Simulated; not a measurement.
# How ZrC reflects light

ZrC, cubic, space group Fm3̄m (No. 225), with a = 4.730 Å. The run used PBE and spin–orbit coupling, from independent transitions between the bands, on a mesh of 12 × 12 × 12 k-points. The carriers enter as a Drude term with a damping of 0.03 eV, which is set by hand.

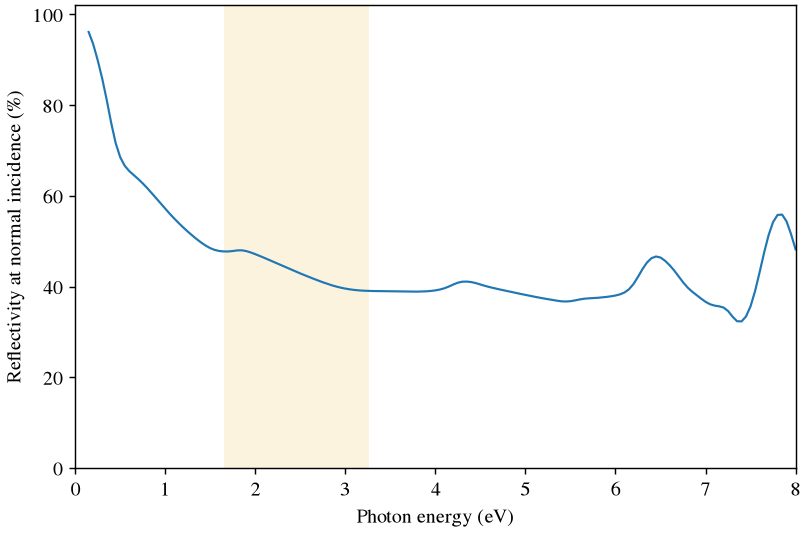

At 0.5 eV the metal reflects 69 % of the light. Within the visible range (shaded) the value runs between 39 and 48 %. Reflectivity falls under one half at 1.4 eV. The carriers alone would have a plasma energy of 3.1 eV; transitions between bands shape the curve as well.

Local fields are left out.

Values given without a source come from calculations.

The run (SCF and optical response, PBE, spin-orbit, ZrC, 2 atoms, k-mesh 11×11×11, cutoff 420 eV, dense mesh 12×12×12) took 53 s on 4 threads of Arm Neoverse V1, shared host.
